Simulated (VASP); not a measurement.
# CdF2: structure and properties in VASP

What structure does CdF2 take at this level, and what are its properties? The steps: rough relaxation of the start cell, relaxing cell and atoms (PBEsol), single point with fields (PBEsol), bands along the symmetry lines (PBEsol), total and projected DOS (PBEsol), vibrations at Γ (PBEsol) and NMR shifts (PBEsol). The cell is invented: it takes the structure of COD entry 9009027, PbF2 (space group 225 there), with some of its atoms replaced by other elements, volume scaled by an estimate. It may not be a known or stable phase.

Calculated with VASP 6.6.1; PBEsol; plane waves and PAW (Cd, F); invented cell.

**1. The structure**

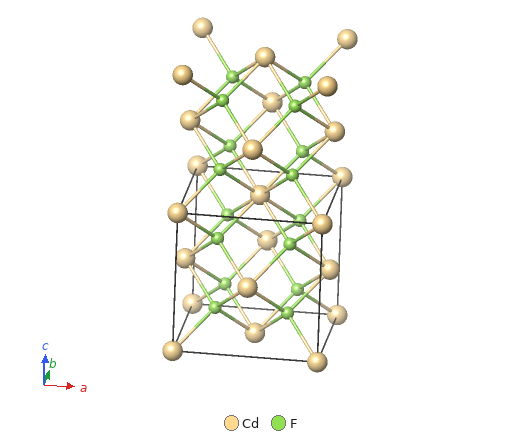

The starting structure, seen slightly off an axis (cadmium orange, fluorine green). 1×1×2 cells are drawn. This picture shows the conventional cell, with its axes. Some periodic images of atoms are drawn too.

**2. Rough relaxation of the start cell**

The start is only an estimate, so a cheap relaxation brings it near a minimum before any careful run. PBEsol restores the gradient expansion of exchange and is tuned for the cells of solids.

Contents of INCAR:

```
SYSTEM = CdF2
PREC = Normal
ENCUT = 520
EDIFF = 1E-05
NELM = 60
ISMEAR = -1
SIGMA = 0.05
LREAL = .FALSE.
ALGO = Fast
GGA = PS
NBANDS = 19
LORBIT = 11
LWAVE = .FALSE.
LCHARG = .FALSE.
IBRION = 2
NSW = 40
ISIF = 3
EDIFFG = -0.04
```

Contents of POSCAR:

```
CdF2
1.0
    0.0000000000      2.7872570000      2.7872570000
    2.7872570000      0.0000000000      2.7872570000
    2.7872570000      2.7872570000      0.0000000000
Cd F
1 2
Direct
    0.0000000000      0.0000000000      0.0000000000
    0.2500000000      0.2500000000      0.2500000000
    0.7500000000      0.7500000000      0.7500000000
```

Contents of KPOINTS:

```
Automatic mesh
0
Gamma
5 5 5
0 0 0
```

PAW data sets: Cd and F (PBE family, release 64).

Command:

```sh
mpirun -np 1 vasp_std
```

Output:

```text
[banner, memory and clock lines left out]
running    1 mpi-ranks, on    1 nodes
 distrk:  each k-point on    1 cores,    1 groups
 distr:  one band on    1 cores,    1 groups

 POSCAR found type information on POSCAR CdF
 POSCAR found :  2 types and       3 ions
|                                                                             |
|               ----> ADVICE to this user running VASP <----                  |
|                                                                             |
|     You enforced a specific xc type in the INCAR file but a different       |
|     [... a line on the potential file left out ...]
|     I HOPE YOU KNOW WHAT YOU ARE DOING!                                     |
|                                                                             |

 LDA part: xc-table for (Slater+PW92), standard interpolation
 POSCAR, INCAR and KPOINTS ok, starting setup
 FFT: planning ... GRIDC
 FFT: planning ... GRID_SOFT
 FFT: planning ... GRID
 WAVECAR not read
 entering main loop
       N       E                     dE             d eps       ncg     rms          rms(c)
DAV:   1     0.190663505462E+03    0.19066E+03   -0.15253E+04   396   0.136E+03
DAV:   2    -0.400674045960E+01   -0.19467E+03   -0.18819E+03   418   0.344E+02
DAV:   3    -0.130310718856E+02   -0.90243E+01   -0.89881E+01   416   0.808E+01
DAV:   4    -0.130731231471E+02   -0.42051E-01   -0.42046E-01   413   0.582E+00
DAV:   5    -0.130732657132E+02   -0.14257E-03   -0.14257E-03   419   0.320E-01    0.836E+00
RMM:   6    -0.115615305469E+02    0.15117E+01   -0.39726E+00   380   0.132E+01    0.663E+00
RMM:   7    -0.115127732736E+02    0.48757E-01   -0.12515E-01   380   0.306E+00    0.334E+00
RMM:   8    -0.114866779715E+02    0.26095E-01   -0.66774E-02   380   0.269E+00    0.597E-01
RMM:   9    -0.114856862730E+02    0.99170E-03   -0.44505E-03   380   0.689E-01    0.145E-01
RMM:  10    -0.114861460461E+02   -0.45977E-03   -0.30418E-03   380   0.397E-01    0.111E-01
RMM:  11    -0.114859945812E+02    0.15146E-03   -0.73285E-04   365   0.187E-01    0.322E-02
RMM:  12    -0.114859970026E+02   -0.24214E-05   -0.45673E-05   325   0.478E-02
   1 F= -.11485997E+02 E0= -.11485997E+02  d E =-.114860E+02
 curvature:   0.00 expect dE= 0.000E+00 dE for cont linesearch  0.000E+00
 trial: gam= 0.00000 g(F)=  0.177E-46 g(S)=  0.248E+00 ort = 0.000E+00 (trialstep = 0.100E+01)
 search vector abs. value=  0.248E+00
 bond charge predicted
       N       E                     dE             d eps       ncg     rms          rms(c)
DAV:   1    -0.152215991040E+02   -0.37356E+01   -0.68477E+01   398   0.908E+01    0.146E+01
RMM:   2    -0.118069547281E+02    0.34146E+01   -0.89133E+00   380   0.272E+01    0.323E+00
RMM:   3    -0.116444092689E+02    0.16255E+00   -0.63753E-01   380   0.731E+00    0.175E+00
RMM:   4    -0.116037486205E+02    0.40661E-01   -0.96731E-02   380   0.267E+00    0.136E+00
RMM:   5    -0.116008218686E+02    0.29268E-02   -0.62889E-03   380   0.893E-01    0.866E-01
RMM:   6    -0.115988607893E+02    0.19611E-02   -0.66076E-03   380   0.684E-01    0.161E-01
RMM:   7    -0.115985945972E+02    0.26619E-03   -0.67226E-04   380   0.241E-01    0.598E-02
RMM:   8    -0.115986034831E+02   -0.88859E-05   -0.18867E-04   380   0.137E-01    0.232E-02
RMM:   9    -0.115986053881E+02   -0.19050E-05   -0.13334E-05   248   0.375E-02
   2 F= -.11598605E+02 E0= -.11598605E+02  d E =-.112608E+00
 trial-energy change:   -0.112608  1 .order   -0.106162   -0.248001    0.035678
 step:   0.8878(harm=  0.8742)  dis= 0.00000  next Energy=   -11.600598 (dE=-0.115E+00)
 bond charge predicted
       N       E                     dE             d eps       ncg     rms          rms(c)
DAV:   1    -0.116463008964E+02   -0.47697E-01   -0.87767E-01   410   0.108E+01    0.164E+00
RMM:   2    -0.116044304434E+02    0.41870E-01   -0.10720E-01   380   0.307E+00    0.459E-01
RMM:   3    -0.116018782534E+02    0.25522E-02   -0.70172E-03   380   0.797E-01    0.300E-01
RMM:   4    -0.116013280704E+02    0.55018E-03   -0.10770E-03   380   0.282E-01    0.186E-01
RMM:   5    -0.116012890303E+02    0.39040E-04   -0.27242E-04   380   0.182E-01    0.524E-02
RMM:   6    -0.116012750841E+02    0.13946E-04   -0.36948E-05   319   0.565E-02    0.487E-03
RMM:   7    -0.116012753569E+02   -0.27282E-06   -0.49298E-06   206   0.220E-02
   3 F= -.11601275E+02 E0= -.11601275E+02  d E =-.115278E+00
 curvature:  -0.43 expect dE=-0.765E-04 dE for cont linesearch -0.765E-04
 trial: gam= 0.00000 g(F)=  0.137E-45 g(S)=  0.177E-03 ort =-0.663E-02 (trialstep = 0.978E+00)
 search vector abs. value=  0.177E-03
 reached required accuracy - stopping structural energy minimisation
```

It took 11 s on 1 MPI rank of AMD EPYC 7R43, shared host; peak memory 0.1 GiB.

The logs omit lines about the potential files and the build; timing stands in the text.

From OUTCAR (step 2):

```text
ion  position               nearest neighbor table
   1  0.000  0.000  0.000-   3 2.41   3 2.41   3 2.41   2 2.41   3 2.41   2 2.41   2 2.41   2 2.41

  LATTYP: Found a face centered cubic cell.
 ALAT       =     5.5745140000

 Subroutine GETGRP returns: Found 48 space group operations
 (whereof 48 operations were pure point group operations)

The static configuration has the point symmetry O_h .

 Found     10 irreducible k-points:

   k-points           NKPTS =     10   k-points in BZ     NKDIM =     10   number of bands    NBANDS=     19

   dimension x,y,z NGX =    24 NGY =   24 NGZ =   24
   dimension x,y,z NGXF=    48 NGYF=   48 NGZF=   48

   ENCUT  =  520.0 eV  38.22 Ry    6.18 a.u.   7.33  7.33  7.33*2*pi/ulx,y,z

   NELECT =      26.0000    total number of electrons

 k-points in reciprocal lattice and weights: Automatic mesh
   0.00000000  0.00000000  0.00000000       0.008
   0.20000000  0.00000000  0.00000000       0.064
   0.40000000  0.00000000  0.00000000       0.064
   0.20000000  0.20000000  0.00000000       0.048
   0.40000000  0.20000000  0.00000000       0.192
  -0.40000000  0.20000000  0.00000000       0.192
  -0.20000000  0.20000000  0.00000000       0.096
   0.40000000  0.40000000  0.00000000       0.048
  -0.40000000  0.40000000  0.00000000       0.096
  -0.40000000  0.40000000  0.20000000       0.192

 average (electrostatic) potential at core
       1 -38.9493       2 -77.8817       3 -77.8817

 E-fermi :  -0.3076

 k-point     1 :       0.0000    0.0000    0.0000
  band No.  band energies     occupation
    ...
      9      -2.4542      2.00000
     10      -2.4542      2.00000
     11      -1.9645      2.00000
     12      -1.9645      2.00000
     13      -1.9645      2.00000
     14       1.4222      0.00000
     15      11.0157      0.00000
     16      11.0157      0.00000
     17      11.0157      0.00000
     18      15.8876      0.00000
    ...

 k-point     2 :       0.2000    0.0000    0.0000
  band No.  band energies     occupation
    ...
      9      -2.7164      2.00000
     10      -2.7164      2.00000
     11      -2.3526      2.00000
     12      -1.9350      2.00000
     13      -1.9350      2.00000
     14       2.7624      0.00000
     15       9.5949      0.00000
     16      11.5728      0.00000
     17      11.5728      0.00000
     18      17.3797      0.00000
    ...

 k-point     3 :       0.4000    0.0000    0.0000
  band No.  band energies     occupation
    ...
      9      -3.4662      2.00000
     10      -3.2313      2.00000
     11      -3.2313      2.00000
     12      -1.8747      2.00000
     13      -1.8747      2.00000
     14       5.0029      0.00000
     15       7.9150      0.00000
     16      12.6113      0.00000
     17      12.6113      0.00000
     18      16.5988      0.00000
    ...

  Total        0.0605985      0.0605985      0.0605985      0.0000000      0.0000000     -0.0000000
  in kB        2.4744755      2.4744755      2.4744755      0.0000000      0.0000000     -0.0000000
  external PRESSURE =       2.4744755 kB  Pullay stress =       0.0000000 kB

  energy-cutoff  :      520.00
  volume of cell :       39.24
      direct lattice vectors                 reciprocal lattice vectors
     0.000000000  2.697033576  2.697033576    -0.185388867  0.185388867  0.185388867
     2.697033576  0.000000000  2.697033576     0.185388867 -0.185388867  0.185388867
     2.697033576  2.697033576 -0.000000000     0.185388867  0.185388867 -0.185388867

 POSITION                                       TOTAL-FORCE (eV/Angst)
 -----------------------------------------------------------------------------------
      0.00000      0.00000      0.00000         0.000000     -0.000000      0.000000
      1.34852      1.34852      1.34852        -0.000000     -0.000000      0.000000
      4.04555      4.04555      4.04555        -0.000000      0.000000     -0.000000
 -----------------------------------------------------------------------------------
    total drift:                               -0.000000      0.000000      0.000000

  FREE ENERGIE OF THE ION-ELECTRON SYSTEM (eV)
  ---------------------------------------------------
  free  energy   TOTEN  =       -11.6012753569 eV

  energy  without entropy=      -11.6012753569  energy(sigma->0) =      -11.60127536

 reached required accuracy - stopping structural energy minimisation

 total charge
# of ion       s       p       d       tot
------------------------------------------
    1        0.236   0.200   9.685  10.120
    2        1.734   4.323   0.000   6.057
    3        1.734   4.323   0.000   6.057
--------------------------------------------------
tot          3.704   8.846   9.685  22.235

[... 3 further parts left out ...]
```

The gap is read on the k-mesh alone, so it is an upper bound where the band edges lie off the mesh. This relaxation is a rough one on cheap settings, only to bring the start near its minimum. The PAW data sets were made with PBE, which is usual practice but a small mismatch for other functionals. After so large a change of volume the plane waves of the start cell no longer fit, so the final stress carries a basis-set error. The run keeps the 48 symmetry operations of its start, so it cannot find a distortion of lower symmetry.

Relaxation path:

```tsv
step	energy less that of the first step (eV)	largest force (eV/Å)	pressure (GPa)	volume (Å³)
1	0.0000	0.0000	-8.39	43.31
2	-0.1126	0.0000	1.35	38.74
3	-0.1153	0.0000	0.25	39.24
```

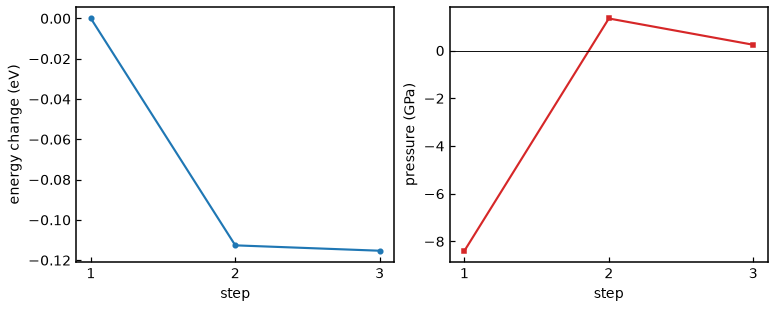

Energy and pressure along the relaxation.

```tsv
conventional cell, symmetrised	before	after	change
a (Å)	5.575	5.394	-3.2 %
b (Å)	5.575	5.394	-3.2 %
c (Å)	5.575	5.394	-3.2 %
volume (Å³/atom)	14.44	13.08	-9.4 %
```

The relaxed structure:

```cif
data_structure
_symmetry_space_group_name_H-M 'P 1'
_symmetry_Int_Tables_number 1
_cell_length_a 3.8142
_cell_length_b 3.8142
_cell_length_c 3.8142
_cell_angle_alpha 60.000
_cell_angle_beta 60.000
_cell_angle_gamma 60.000
_cell_volume 39.24
loop_
_atom_site_label
_atom_site_type_symbol
_atom_site_fract_x
_atom_site_fract_y
_atom_site_fract_z
_atom_site_occupancy
Cd1 Cd 0.00000 0.00000 0.00000 1
F2 F 0.25000 0.25000 0.25000 1
F3 F 0.75000 0.75000 0.75000 1
```

A gap read on the k-mesh alone can miss the band edges.

Numbers from this step:

```
electrons                       : 26
bands                           : 19
irreducible k-points            : 10
symmetry operations             : 48
free energy (TOTEN)             : -11.60 eV
Fermi energy                    : -0.3076 eV
pressure                        : 0.2474 GPa
metallic                        : no
valence top at k                : -0.4, 0.4, 0.2
conduction bottom at k          : 0, 0, 0
least direct gap at k           : 0, 0, 0
SCF cycles over all ionic steps : 28
gap on the k-mesh               : 2.975 eV
least direct gap on the k-mesh  : 3.387 eV
```

It ends with forces that vanish by symmetry and a pressure of 0.25 GPa.

(Part 1 of 6 ends here.)

[Lines on the potential files, build, host, timing and source positions are cut from VASP's logs without a mark.]

[Logs are printed without paths, hosts, clocks, repeated set-up lines and the standing remarks that a program may print on its own settings, such as how far it seeks lower states.]

[Hosts, paths, dates, database ids (printed as entryN), source tags and the programs' standing remarks are cut or masked in the printed files.]

[A measured line is paired with the nearest computed mode of its activity, which favours agreement.]

[In band tables of VASP the shares of atoms and orbitals are scaled to a sum of 1 inside the atoms' spheres.]
